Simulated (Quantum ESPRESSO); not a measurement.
# Band structure of AlN

AlN, cubic, space group F4̄3m (No. 216), a = 4.368 Å. These bands were taken from a PBE calculation by Quantum ESPRESSO (a plane-wave cutoff of 980 eV). Dots are the computed points. Zero is the top of the valence band.

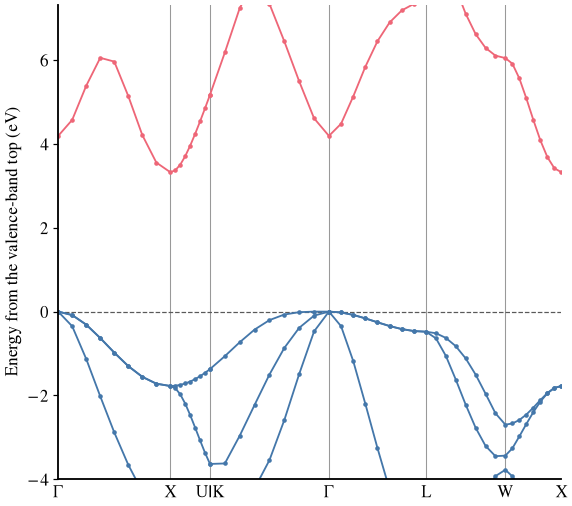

**Where on the path is the highest filled state?** At Γ.

**Where is the bottom of the conduction band?** At X.

**Is the gap on this path direct, and how large is it?** Indirect, 3.32 eV; the smallest vertical gap is 4.19 eV.

Gaps from PBE tend to fall short of measured ones, often by a third or more. AlN normally takes another structure (P6₃mc).

Wall times in the study that this comes from, which may hold more runs than are used here (Quantum ESPRESSO's pw.x, PBE, AlN, 2 atoms, cutoff 72 Ry), all on 8 MPI ranks of Arm Neoverse V1, shared host:

| run | k-mesh | wall time |
| --- | --- | --- |
| SCF | 8×8×8 | 1.7 s |
| bands at fixed density | – | 1.3 s |

Each time is that of one step. Some steps read the files of earlier runs, which need not all be listed here.

[This study's Quantum ESPRESSO runs used version 7.5.]
